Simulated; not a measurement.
# BH₄ (doublet): from Hartree-Fock to the top rungs at distance H1–H2 along a hydrogen transfer = 0.817 Å, cc-pVTZ

Aim: climb from Hartree-Fock through coupled cluster and multireference methods for BH₄ (doublet) at one geometry and basis, and see what each rung misses.

Program: an electronic-structure code, Gaussian basis. Level of theory: cc-pVTZ, core rule «outside noble gas», up to 1 orbitals frozen. These are calculated values, not measurements.

To be run: UHF; CCSD(T) on ROHF; CCSD(T) on UHF; BCCD(T) on ROHF; CCSDT(Q) on ROHF; CCSDT(Q) on UHF; CASSCF and MRCISD+Q, 3 electrons in 3 orbitals; CASSCF and NEVPT2, 3 electrons in 3 orbitals; CASSCF and MRCISD+Q, 7 electrons in 8 orbitals; CASSCF and NEVPT2, 7 electrons in 8 orbitals.

2 further runs of the same task are left out: 2 for a known fault of the program.

## (1) The geometry

The geometry derives from fragments relaxed apart (PBE0/def2-TZVP) and kept rigid, so it is no stationary point. A hydrogen atom is moved between rigid fragments.

5 atoms, charge 0, spin multiplicity 2.

Atoms are counted from 1 here; the program's logs count them from 0.

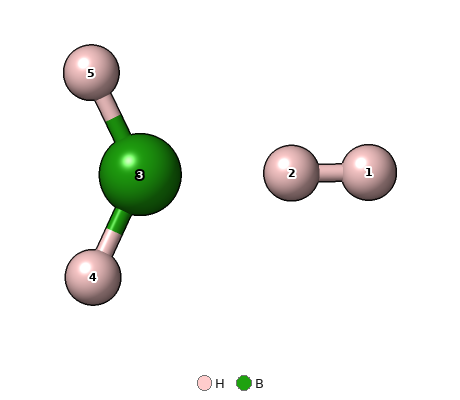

The geometry (hydrogen pink, boron green); atoms are numbered from 1 in the order of the file.

Coordinates:

```xyz
5
charge 0, multiplicity 2
H    -2.2168    0.0000    0.0000
H    -1.3998    0.0000    0.0000
B     0.2042    0.0000    0.0000
H     0.7133    0.0000    1.0770
H     0.7133    0.0000   -1.0770
```

In the tables R marks a restricted open-shell determinant and U an unrestricted one; 'valence' is the active space of 7 electrons in 8 orbitals; 'pair' is the active space of 3 electrons in 3 orbitals; energies count from the table's Hartree-Fock row.

## (2) UHF

in.yaml reads:

```yaml
crystal:
  periodic: [false, false, false]
  atoms:
    - {symbol: H, position_ang: [-2.216811, 0.000000, 0.000000]}
    - {symbol: H, position_ang: [-1.399811, 0.000000, 0.000000]}
    - {symbol: B, position_ang: [0.204189, 0.000000, 0.000000]}
    - {symbol: H, position_ang: [0.713262, 0.000000, 1.077008]}
    - {symbol: H, position_ang: [0.713262, 0.000000, -1.077008]}
basis:
  gaussian: {orbitals: cc-pVTZ}
magnetization: {spin_polarized: true, initial_magnetization: 1}
hamiltonian: {xc: hf}
output: {orbitals: {seedname: orbitals}}
```

The run is started by

```
$ dft run in.yaml --threads 1 --pin off --events-out ev --progress --plain --max-ram 2816MiB --backend cpu
```

Output:

```text
Functional definition: HF
  name "HF"
  cite "Fock, Z. Phys. 61, 126 (1930) doi:10.1007/BF01340294"
  parent pbe
  exchange = exact_x
  correlation = 0
493 factors; their error is unknown
mean field evaluation 1: about -730.1607 eV, gradient 8.3e0 eV
mean field evaluation 2: about -730.8830 eV, gradient 3.0e0 eV
mean field evaluation 4: about -731.0159 eV, gradient 3.4e-1 eV
mean field evaluation 8: about -731.0240 eV, gradient 1.5e-1 eV
mean field evaluation 16: about -731.0241 eV, gradient 1.4e-5 eV
mean field evaluation 32: about -730.4727 eV, gradient 4.2e0 eV
mean field -731.02407094 eV, -26.8646391010 hartree, gradient 1.2e-5 eV, S^2 0.772694; 3 other end points of the search recorded, 0 dependent functions left out
reference -731.02407094 eV, -26.8646391010 hartree; 5, 4 occupied and 81, 82 virtual orbitals, 493 factors
Total energy: -731.02407094 eV, -26.8646391010 hartree
```

Run time: 0.64 s. Hardware: 1 thread of AMD EPYC 7R13, shared host.

From the report: ⟨S²⟩ of the determinant 0.773 (pure doublet: 0.75).

## (3) CCSD(T) on ROHF

Edit in.yaml of step 2 so:

```diff
@@ -10,4 +10,3 @@
   gaussian: {orbitals: cc-pVTZ}
-magnetization: {spin_polarized: true, initial_magnetization: 1}
-hamiltonian: {xc: hf}
-output: {orbitals: {seedname: orbitals}}
+magnetization: {spin_polarized: false, initial_magnetization: 1}
+correlation: {method: ccsd_t, electrons: outside_noble_gas}
```

Launched as before.

Output, shortened:

```text
Functional definition: HF
  name "HF"
  cite "Fock, Z. Phys. 61, 126 (1930) doi:10.1007/BF01340294"
  parent pbe
[...]
469 factors; integrals over basis functions are off by at most 1.3e-3 eV
[...]
mean field -730.85238025 eV, -26.8583295846 hartree, gradient 6.8e-7 eV, S^2 0.750000; 6 other end points of the search recorded, 0 dependent functions left out
[...]
determinant -730.85238025 eV, -26.8583295846 hartree, with singles and doubles -735.22460021 eV, -27.0190057047 hartree
determinant -730.15840844 eV, -26.8328265909 hartree, with singles and doubles -734.63188028 eV, -26.9972236489 hartree
1 core orbitals not correlated: weight in the atoms' cores, before any rotation towards them, 1.000 or more for the frozen orbitals, at most 0.000 for the correlated occupied ones
reference -730.85238025 eV, -26.8583295846 hartree; 4, 3 occupied and 81, 82 virtual orbitals, 469 factors
second order -3.42609226 eV of doubles, -0.08341300 eV of singles
cycle   1  -4.22805001 eV  change   -3.5e-1 eV  update   1.7e-2
[...]
cycle   8  -4.23751741 eV  change   -7.2e-6 eV  update   6.6e-6
perturbative correction -0.08402093 eV, -0.0030877121 hartree
Total energy: -735.17391858 eV, -27.0171431892 hartree
```

It took 3.2 s on 1 thread of AMD EPYC 7R13, shared host; peak memory 0.37 GiB.

From the report: correlation -4.3215 eV; T1 0.023; largest double amplitude 0.04.

## (4) CCSD(T) on UHF

Edit in.yaml of step 3 so:

```diff
@@ -10,3 +10,3 @@
   gaussian: {orbitals: cc-pVTZ}
-magnetization: {spin_polarized: false, initial_magnetization: 1}
+magnetization: {spin_polarized: true, initial_magnetization: 1}
 correlation: {method: ccsd_t, electrons: outside_noble_gas}
```

Same command.

Output, shortened:

```text
Functional definition: HF
  name "HF"
  cite "Fock, Z. Phys. 61, 126 (1930) doi:10.1007/BF01340294"
  parent pbe
[...]
469 factors; integrals over basis functions are off by at most 1.3e-3 eV
[...]
mean field -731.02407030 eV, -26.8646390778 hartree, gradient 1.2e-6 eV, S^2 0.772695; 7 other end points of the search recorded, 0 dependent functions left out
determinant -731.02407030 eV, -26.8646390778 hartree, with singles and doubles -735.21619344 eV, -27.0186967616 hartree
determinant -730.27953110 eV, -26.8372777666 hartree, with singles and doubles -734.62456638 eV, -26.9969548681 hartree
1 core orbitals not correlated: weight in the atoms' cores, before any rotation towards them, 1.000 or more for the frozen orbitals, at most 0.000 for the correlated occupied ones
reference -731.02407030 eV, -26.8646390778 hartree; 4, 3 occupied and 81, 82 virtual orbitals, 469 factors
second order -3.33079009 eV of doubles, -0.00000000 eV of singles
cycle   1  -4.05902010 eV  change   -3.4e-1 eV  update   1.7e-2
[...]
cycle   8  -4.06809872 eV  change   -2.8e-6 eV  update   5.8e-6
perturbative correction -0.08123496 eV, -0.0029853299 hartree
Total energy: -735.17340399 eV, -27.0171242783 hartree
```

Run time: 3 s. Hardware: 1 thread of AMD EPYC 7R13, shared host; peak memory 0.38 GiB.

From the report: ⟨S²⟩ of the determinant 0.773 (pure doublet: 0.75); correlation -4.1493 eV; T1 0.013; largest double amplitude 0.04.

## (5) BCCD(T) on ROHF

Edit in.yaml of step 4 so:

```diff
@@ -10,3 +10,3 @@
   gaussian: {orbitals: cc-pVTZ}
-magnetization: {spin_polarized: true, initial_magnetization: 1}
-correlation: {method: ccsd_t, electrons: outside_noble_gas}
+magnetization: {spin_polarized: false, initial_magnetization: 1}
+correlation: {method: bccd_t, electrons: outside_noble_gas}
```

The run is started by

```
$ dft run in.yaml --threads 2 --pin off --events-out ev --progress --plain --max-ram 16896MiB --backend cuda --devices 0, --max-vram 18GiB
```

Output, shortened:

```text
Functional definition: HF
  name "HF"
  cite "Fock, Z. Phys. 61, 126 (1930) doi:10.1007/BF01340294"
  parent pbe
[...]
469 factors; integrals over basis functions are off by at most 1.3e-3 eV
[...]
mean field -730.85238025 eV, -26.8583295846 hartree, gradient 6.8e-7 eV, S^2 0.750000; 6 other end points of the search recorded, 0 dependent functions left out
[...]
determinant -730.85238025 eV, -26.8583295846 hartree, with singles and doubles -735.22459963 eV, -27.0190056831 hartree
determinant -730.15840844 eV, -26.8328265909 hartree, with singles and doubles -734.63187951 eV, -26.9972236207 hartree
1 core orbitals not correlated: weight in the atoms' cores, before any rotation towards them, 1.000 or more for the frozen orbitals, at most 0.000 for the correlated occupied ones
reference -730.85238025 eV, -26.8583295846 hartree; 4, 3 occupied and 81, 82 virtual orbitals, 469 factors
second order -3.42609226 eV of doubles, -0.08341300 eV of singles
cycle   1  -4.23270029 eV  change   -3.5e-1 eV  update   1.8e-2
[...]
cycle   9  -4.23659097 eV  change    1.9e-6 eV  update   4.3e-6
perturbative correction -0.08462565 eV, -0.0031099354 hartree
Total energy: -735.17359688 eV, -27.0171313666 hartree
```

Wall time 2.1 s (1 × H100 (card shared with other runs) with 2 threads of AMD EPYC 7R13, shared host); peak host memory 0.83 GiB.

From the report: correlation -4.3212 eV; largest double amplitude 0.04.

## (6) CCSDT(Q) on ROHF

Edit in.yaml of step 5 so:

```diff
@@ -11,2 +11,2 @@
 magnetization: {spin_polarized: false, initial_magnetization: 1}
-correlation: {method: bccd_t, electrons: outside_noble_gas}
+correlation: {method: ccsdt_q, electrons: outside_noble_gas}
```

Same command.

Output, shortened:

```text
Functional definition: HF
  name "HF"
  cite "Fock, Z. Phys. 61, 126 (1930) doi:10.1007/BF01340294"
  parent pbe
[...]
1021 factors; integrals over basis functions are off by at most 2.0e-7 eV
[...]
mean field -730.85238484 eV, -26.8583297534 hartree, gradient 6.0e-7 eV, S^2 0.750000; 6 other end points of the search recorded, 0 dependent functions left out
[...]
determinant -730.85238484 eV, -26.8583297534 hartree, with singles and doubles -735.22461908 eV, -27.0190063981 hartree
determinant -730.15841722 eV, -26.8328269139 hartree, with singles and doubles -734.63189953 eV, -26.9972243564 hartree
1 core orbitals not correlated: weight in the atoms' cores, before any rotation towards them, 1.000 or more for the frozen orbitals, at most 0.000 for the correlated occupied ones
reference -730.85238484 eV, -26.8583297534 hartree; 4, 3 occupied and 81, 82 virtual orbitals, 1021 factors
second order -3.42611060 eV of doubles, -0.08341295 eV of singles
cycle   1  -4.02342973 eV  change   -5.1e-1 eV  update   5.6e-2
[...]
cycle  14  -4.33755333 eV  change    4.0e-7 eV  update   3.1e-7
perturbative correction -0.00165970 eV, -0.0000609928 hartree
Total energy: -735.19159787 eV, -27.0177928909 hartree
```

Run time: 4.2 s. Hardware: 1 × H100 (card shared with other runs) with 2 threads of AMD EPYC 7R13, shared host; peak host memory 0.87 GiB.

From the report: correlation -4.3392 eV; T1 0.023; largest double amplitude 0.04.

## (7) CCSDT(Q) on UHF

Edit in.yaml of step 6 so:

```diff
@@ -10,3 +10,3 @@
   gaussian: {orbitals: cc-pVTZ}
-magnetization: {spin_polarized: false, initial_magnetization: 1}
+magnetization: {spin_polarized: true, initial_magnetization: 1}
 correlation: {method: ccsdt_q, electrons: outside_noble_gas}
```

Launched as before.

Output, shortened:

```text
Functional definition: HF
  name "HF"
  cite "Fock, Z. Phys. 61, 126 (1930) doi:10.1007/BF01340294"
  parent pbe
[...]
1021 factors; integrals over basis functions are off by at most 2.0e-7 eV
[...]
mean field -731.02407483 eV, -26.8646392439 hartree, gradient 1.2e-6 eV, S^2 0.772695; 6 other end points of the search recorded, 0 dependent functions left out
determinant -731.02407483 eV, -26.8646392439 hartree, with singles and doubles -735.21621108 eV, -27.0186974096 hartree
determinant -730.27953952 eV, -26.8372780761 hartree, with singles and doubles -734.62458562 eV, -26.9969555749 hartree
1 core orbitals not correlated: weight in the atoms' cores, before any rotation towards them, 1.000 or more for the frozen orbitals, at most 0.000 for the correlated occupied ones
reference -731.02407483 eV, -26.8646392439 hartree; 4, 3 occupied and 81, 82 virtual orbitals, 1021 factors
second order -3.33080741 eV of doubles, -0.00000000 eV of singles
cycle   1  -3.84262527 eV  change   -5.1e-1 eV  update   5.6e-2
[...]
cycle  15  -4.16613201 eV  change    5.3e-7 eV  update   1.4e-7
perturbative correction -0.00171450 eV, -0.0000630068 hartree
Total energy: -735.19192134 eV, -27.0178047783 hartree
```

Wall time 3.6 s (1 × H100 (card shared with other runs) with 2 threads of AMD EPYC 7R13, shared host); peak host memory 0.86 GiB.

From the report: ⟨S²⟩ of the determinant 0.773 (pure doublet: 0.75); correlation -4.1678 eV; T1 0.014; largest double amplitude 0.04.

[end of part 1 of 2]
